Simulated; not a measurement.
# YF3 (Pnma): H_F, q = −1, part 2 of 2

How does the lattice of YF3 (Pnma) respond to H_F at charge −1, and which states lie at the filling edge? The model is a cell of 64 host atoms with 1 F taken out and 1 H put in.

Plane-wave PAW DFT, PBEsol; relaxation and single points of a defect supercell at fixed charge in a uniform background.

So far: The structure; Relaxing the atoms, PBEsol.

### 3. Single point

Level of this step: plane-wave PAW DFT, PBEsol; single point of a charged defect supercell on the structure relaxed with PBEsol.

The relaxed structure is kept and the sampling changed to a 2×2×2 shifted mesh. This run also reports how far each state near the gap is spread, and the spin density at the nuclei.

The sampling is now a 2×2×2 shifted mesh.

Input file qm1_M1.point/input.yaml:

```yaml
crystal:
  checkpoint: "../qm1_M1.relax.run"
  host: checkpoint
total_charge: -1
basis:
  ecutwfc: 420
  xc_grid: 2
hamiltonian:
  xc: pbesol
kpoints:
  mp_grid: { grid: [2, 2, 2], shift: [0.5, 0.5, 0.5] }
magnetization:
  spin_polarized: true
  initial_magnetization: 1
  spin_locking: { lock_magnetization: hard }
scf:
  occupations: { method: fermi_dirac, width: 0.01 }
  max_iter: 100
output:
  forces: true
  eigenvalues: true
  charged_corrections:
    epsilon: [2.82, 2.74, 2.68]
    static_epsilon: [10.04, 9.91, 15.72]
    defect_position: [0.363448, 0.386552, 0.544726]
  eigenstates: { localisation: true }
  populations: true
  efg: {}
  band_densities: [{ bands: [v1, v1] }, { bands: [c1, c1] }]
  write_density: true
  write_potential: true
  volumetric_format: npy
checkpoint:
  read: "../qm1_M1.relax.run"
  write: "../qm1_M1.point.run"
  compress: false
  write_wavefunctions: false
  write_every: 100000
```

Launch:

```sh
> dft run input.yaml --threads 4 --pin off --max-ram 7536MiB --backend cpu --events-out ev --progress --plain --runs-dir out
```

Numbers of over 12 decimals in the logs are rounded to 6 here.

What it wrote:

```text
[...]
crystal.checkpoint: the structure is that of <dir>, a `relax` run, at its step 11: its result, under pbesol at a charge of -1 e; 64 atoms read, 0 with a starting moment; crystal.structure_sha256 for this input is
Y: output.efg is read without spin–orbit coupling, which moves field gradients at and beside such atoms by some per cent and up to a factor of two; PAW files take it under magnetization.noncollinear and magnetization.spin_orbit
[...]
Crystal: 64 atoms, lattice volume = 756.720 Å³
Basis set: ecut = 420 eV, 14795 PW (Γ), exchange–correlation on 128×128×120 points (8 copies of the dense FFT grid, shifted against one another)
Bands: 318, of which v1, the nominal top of the filled ones, is band 254 counted from 1 (253 counted from 0)
Symmetry: 1 space group operations
[...]
k-points: 4 of 8 (time reversal used)
[...]
Stability of the state it starts from, as read at its close in the collinear treatment: not read negative (Ritz values of 1 − χ₀K, real part plus size of imaginary part, from 1.2 to 1.6, by its mixing steps under no symmetry); [...]
Starting moments: Σ|m| = 1 μB on 64 of 64 sites; this step starts from the density that it was given
[...]
iter 1 solved again at ethr=2.67e-8 eV; its pass at ethr=3.10e-3 eV (dr2=1.35e-4 eV) is discarded
[...]
SCF iter   5: F=-98474.382200 eV  HF=-98474.382200 eV  |F-HF|=1.34e-9  |Δ(HF+E_count)|=   1.52e-8  Δρ=4.72e-7 (↑4.72e-7 ↓3.99e-7)  dr2=5.15e-9  dr2_m=3.84e-10  M=1.000 μB ∫|m|=1.045 μB  ethr=1.29e-11  ⟨swp⟩=7.2  Hψ=11905  notcnv=0
SCF 1 converged in 5 iterations: F = -98474.382200 eV  dr2 = 5.15e-9
[...]
SCF converged after 5 iterations
Magnetization: 1.0000 μB (254.0000 up, 253.0000 down)
Absolute magnetization: 1.0490 μB (∫|ρ↑−ρ↓|, with the PAW one-centre terms)
[...]
Per-site moments (μB) at R_I (Å): [(0.124894, 0.908173), (0.000730186, 0.936248), (0.00114603, 0.936653), [... 61 left out ...]
Free energy (F): -98474.382200 eV
[...]
Internal energy: -98474.382200 eV  (E = F + TS)
E sigma→0 (E₀):  -98474.382200 eV
Fermi energy:    12.833186 (↑ 12.856352, ↓ 10.309472) eV
[...]
--- Forces (eV/Å), atoms counted from 1 ---
  atom   1  Y      0.00300620    -0.00098350     0.00876800
  atom   2  Y      0.00083437     0.00092967    -0.00255773
  [... 2 atoms left out ...]
  atom   5  Y      0.00786001    -0.00326583    -0.00057308
  [... 5 atoms left out ...]
  atom  11  F     -0.00506046     0.00201760     0.00063577
  [... 3 atoms left out ...]
  atom  15  F     -0.00096800    -0.00344821    -0.00510726
  [... 12 atoms left out ...]
  atom  28  F     -0.00551438    -0.00218574     0.00043792
  [... 2 atoms left out ...]
  atom  31  F     -0.00028392     0.00453791    -0.00264246
  [... 5 atoms left out ...]
  atom  37  Y      0.00749400    -0.00136523     0.01773352
  [... 3 atoms left out ...]
  atom  41  F     -0.00208428     0.00178622    -0.00064526
  [... 9 atoms left out ...]
  atom  51  H     -0.00899470     0.00229883     0.00217911
  [... 6 atoms left out ...]
  atom  58  F     -0.00137419    -0.00091187    -0.00012070
  [... 6 atoms left out ...]
  max |Σ_I F_I| component: 3.95e-5 eV/Å
--- PAW observables at the nuclei: V_zz in 10²¹ V/m², potentials from the cell's mean, atoms counted from 1 ---
  atom   1  Y  V_zz =    +4.898840   η = 0.7173   by run symmetry: allowed
            electrostatic potential = -5715.109815 V   contact ρ = 443143.179251 e/Å³   contact ρ_s (e/Å³): all electrons +1.974801, valence +1.992673
  [... 6 lines on atoms farther from the defect left out ...]
  atom   5  Y  V_zz =    -4.630082   η = 0.5290   by run symmetry: allowed
[...]
atom  11  F  V_zz =    -5.215785   η = 0.4997   by run symmetry: allowed
[...]
atom  15  F  V_zz =    -5.084366   η = 0.7198   by run symmetry: allowed
[...]
atom  28  F  V_zz =    -5.213894   η = 0.4992   by run symmetry: allowed
[...]
atom  31  F  V_zz =    -5.085519   η = 0.7203   by run symmetry: allowed
[...]
atom  37  Y  V_zz =    +6.493727   η = 0.6295   by run symmetry: allowed
[...]
atom  41  F  V_zz =    -4.712933   η = 0.3699   by run symmetry: allowed
[...]
atom  51  H  V_zz =    +0.429029   η = 0.6525   by run symmetry: allowed
[...]
atom  58  F  V_zz =    -4.709055   η = 0.3699   by run symmetry: allowed
[...]
F Makov-Payne    = n/a  (the rows are of the electrons' constant alone; dft place-levels tells what screens the charge)
[...]
--- Band table (eV; the first three rows and the last of 8) ---
[...]
[... further k-points left out ...]
--- Löwdin populations: 64 sites ---
  site symbol       q [e]    m [muB]
     0      Y      9.9222     0.4201
     1      Y      9.6519     0.0024
  [... 2 atoms left out ...]
     4      Y      9.7729     0.1037
  [... 5 atoms left out ...]
    10      F      7.4246     0.0015
  [... 3 atoms left out ...]
    14      F      7.4228     0.0019
  [... 12 atoms left out ...]
    27      F      7.4247     0.0015
  [... 2 atoms left out ...]
    30      F      7.4229     0.0019
  [... 5 atoms left out ...]
    36      Y      9.8703     0.3477
  [... 3 atoms left out ...]
    40      F      7.4154    -0.0006
  [... 9 atoms left out ...]
    50      H      1.2563    -0.0117
  [... 6 atoms left out ...]
    57      F      7.4154    -0.0006
  [... 6 atoms left out ...]
  spilling = 0.002748 (of n_electrons = 507.000000)
--- Band densities, each state counted as filled ---
  window                                       electrons  max residual (eV)  cut levels
  bands: [v1, v1]                    1.000000 + 1.000000             2.2e-4           0
  bands: [c1, c1]                    1.000000 + 1.000000             2.5e-4           0
```

Wall time 2.8 min (4 threads of Arm Neoverse V1, shared host); peak memory 4.7 GiB; 11 min of CPU time.

Under PBEsol at a 2×2×2 shifted mesh the largest force component on this structure is 0.02 eV/Å.

From eigenstates.tsv, first k-point; energies on the run's zero. The participation number counts the atoms that a state is spread over, of 64; bands count from 0.

| spin | band | energy (eV) | occupation | participation | largest share on | share |
| --- | --- | --- | --- | --- | --- | --- |
| down | 247 | 5.358 | 1.00 | 28.2 | F23 | 0.07 |
| down | 248 | 5.384 | 1.00 | 26.8 | F20 | 0.09 |
| down | 249 | 5.393 | 1.00 | 17.0 | F56 | 0.13 |
| down | 250 | 5.425 | 1.00 | 14.0 | F23 | 0.21 |
| down | 251 | 5.469 | 1.00 | 7.4 | F19 | 0.33 |
| down | 252 | 7.407 | 1.00 | 2.1 | H51 | 0.69 |
| down | 253 | 13.224 | 0.00 | 9.4 | Y37 | 0.20 |
| down | 254 | 13.409 | 0.00 | 23.6 | Y36 | 0.09 |
| down | 255 | 13.435 | 0.00 | 19.7 | Y40 | 0.13 |
| down | 256 | 13.476 | 0.00 | 30.9 | Y37 | 0.07 |
| down | 257 | 13.531 | 0.00 | 23.8 | Y36 | 0.11 |
| up | 248 | 5.381 | 1.00 | 25.1 | F20 | 0.11 |
| up | 249 | 5.391 | 1.00 | 16.5 | F56 | 0.14 |
| up | 250 | 5.423 | 1.00 | 14.1 | F23 | 0.20 |
| up | 251 | 5.461 | 1.00 | 7.6 | F19 | 0.33 |
| up | 252 | 7.251 | 1.00 | 2.2 | H51 | 0.67 |
| up | 253 | 12.457 | 1.00 | 7.1 | Y1 | 0.26 |
| up | 254 | 13.273 | 0.00 | 10.5 | Y37 | 0.26 |
| up | 255 | 13.387 | 0.00 | 24.6 | Y37 | 0.10 |
| up | 256 | 13.414 | 0.00 | 21.2 | Y36 | 0.11 |
| up | 257 | 13.515 | 0.00 | 23.9 | Y36 | 0.11 |
| up | 258 | 13.538 | 0.00 | 29.8 | Y39 | 0.08 |

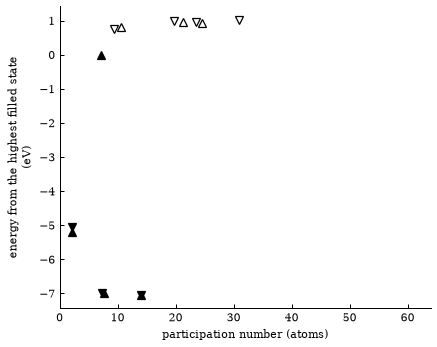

States next to the filling edge at the first k-point: energy against spread. Filled marks are occupied, open marks empty; triangles up and down are the spins.

Under PBEsol at the first k-point of a 2×2×2 shifted mesh, the highest filled state is spin up, spread over 7 of 64 atoms, and the lowest empty one, 0.77 eV above it, is spin down, spread over 9 of 64 atoms.

Valence electrons by atom (Löwdin), nearest atoms first, with the excess over far atoms of the same element, which can also hold differences between inequivalent host sites (the log counts sites from 0):

| atom | distance from the centre (Å) | electrons | excess |
| --- | --- | --- | --- |
| H51 | 0.25 | 1.256 | - |
| Y37 | 2.07 | 9.870 | 0.221 |
| Y1 | 2.08 | 9.922 | 0.273 |
| Y5 | 2.50 | 9.773 | 0.124 |
| F31 | 2.58 | 7.423 | -0.011 |
| F15 | 2.58 | 7.423 | -0.011 |
| F41 | 2.74 | 7.415 | -0.018 |
| F58 | 2.74 | 7.415 | -0.018 |

The largest moments in the atoms' spheres: Y1 0.12, Y37 0.11, Y5 0.04, H51 0.03, F47 0.01, F63 0.01 μB.

Isotropic hyperfine couplings from the contact spin densities (Fermi contact term with core polarisation, no dipolar part), the largest:

| atom | isotope | distance from the centre (Å) | contact spin density (e/Å³) | A (MHz) |
| --- | --- | --- | --- | --- |
| F47 | 19F | 2.91 | 0.234 | 145.8 |
| F63 | 19F | 2.91 | 0.234 | 145.6 |
| F23 | 19F | 4.50 | 0.185 | 115.6 |
| Y1 | 89Y | 2.08 | 1.97 | -64.4 |
| F43 | 19F | 4.27 | 0.0749 | 46.7 |
| F60 | 19F | 4.27 | 0.0748 | 46.6 |
| F19 | 19F | 4.26 | 0.0642 | 40.0 |
| H51 | 1H | 0.25 | -0.0482 | -31.9 |
| F11 | 19F | 2.82 | 0.0471 | 29.4 |
| F28 | 19F | 2.82 | 0.0469 | 29.2 |

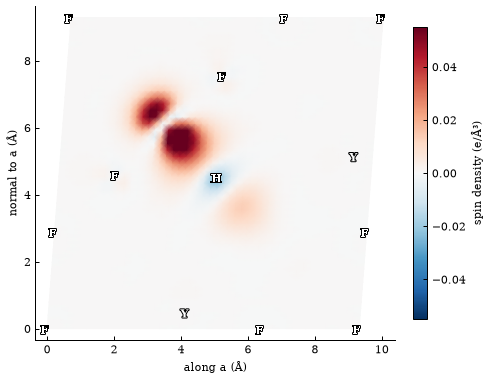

Spin density in the ab plane at fractional z = 0.545, through the centre, with atoms of Y and F and H within 0.45 Å of it.

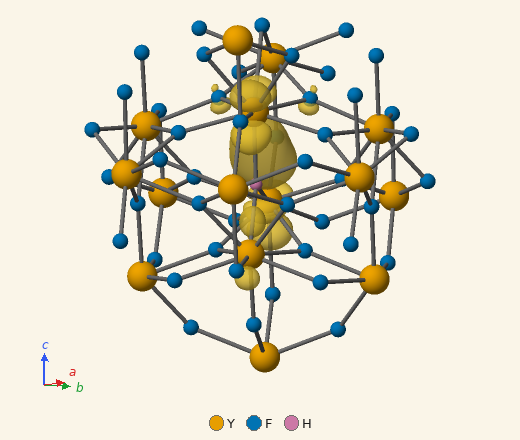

Surface of spin density = 0.029 e/Å³, which holds about 50 % of the integral of its size. Atoms within 5.5 Å of the centre are drawn.

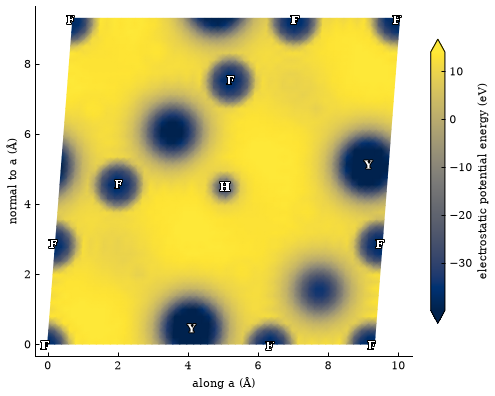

Electrostatic potential energy in the ab plane at fractional z = 0.545, through the centre, with atoms of Y and F and H within 0.45 Å of it. With pseudopotentials it is smooth inside the atoms' cores, unlike the true potential.

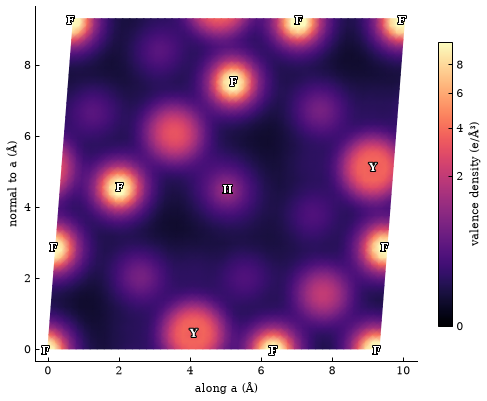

Valence density in the ab plane at fractional z = 0.545, through the centre, with atoms of Y and F and H within 0.45 Å of it. It is the smooth field of the valence electrons, not physical close to the nuclei. The colour scale is stretched toward low values.

From the caveats of place-levels on the PBEsol run of this state at a 2×2×2 shifted mesh, each cut to its opening words:

- charge −1 (1 μB): it parts from the run at its places by a charge that spreads by about 1.5 Å along one vector (1.5 Å or more is wide), by its potential at epsilon [2.82, 2.74, [...]
- charge −1 (1 μB): the far atoms show a dipole or second moment of the defect's charge, for which the correction takes or leaves out 0.138 eV: further moments aren't read, and [...]
- charge −1 (1 μB): its displacements don't fall off away from the defect: farther atoms stand 0.03 Å off the host's places
- charge −1 (1 μB): flagged: stability check not made

### 4. What came out

| Property | Result |
| --- | --- |
| charge | −1 |
| total moment | 1.00 μB, locked in the input |
| energy gained in the first finished relaxation of this state as set up | 1.09 eV, from the randomly displaced start |
| largest displacement from the ideal sites | 0.25 Å |
| neighbours of H51 | Y 2.19, Y 2.20, Y 2.26, F 2.50, F 2.50, F 2.62, F 2.62 Å |
| correction by place-levels, image charge and alignment (PBEsol) | 0.22 eV |
| move of H51 off its site | 0.25 Å |
| highest filled state at the first k-point | spin up, spread over 7 of 64 atoms |
| lowest empty state at the first k-point | 0.77 eV above it, spin down, spread over 9 of 64 atoms |
| largest contact hyperfine coupling | 146 MHz (19F, F47) |

In words: At charge −1 the cell relaxes by 1.09 eV from its start (a figure that depends in part on that start) in its first finished relaxation; after the last one (PBEsol) atoms stand up to 0.25 Å from the ideal sites; at the first k-point the highest filled state is spread over 7 of 64 atoms and the lowest empty one lies 0.77 eV above it. place-levels (PBEsol) holds charge −1 at 1 μB, and puts (0/−1) at 7.45 eV above the valence top, with a gap of 7.89 eV. The energy fell by 1.091 eV from the randomly displaced start; against the sites as typed, H51 ends farthest off, by 0.25 Å, once the mean shift is taken out. Against a neutral run at the same places, place-levels reads the difference in charge as wide (1.53 Å where it is widest against the cell, wide from 1.51 Å); the carrier so read can be that of either run. Keep in mind: the images are only 8.7 Å apart; PBEsol makes the gap too small and tends to spread out bound carriers.

[Logs are printed without paths, hosts, clocks, repeated set-up lines and the standing remarks that a program may print on its own settings, such as how far it seeks lower states.]

[Hosts, paths, dates, database ids (printed as entryN), source tags and the programs' standing remarks are cut or masked in the printed files.]

[A defect's name tells the site on which it was built; relaxed atoms can leave that site.]

[For some hosts the program warned that the k-mesh of the response run may be too coarse for force constants and the static dielectric constant; such warnings are not shown here.]
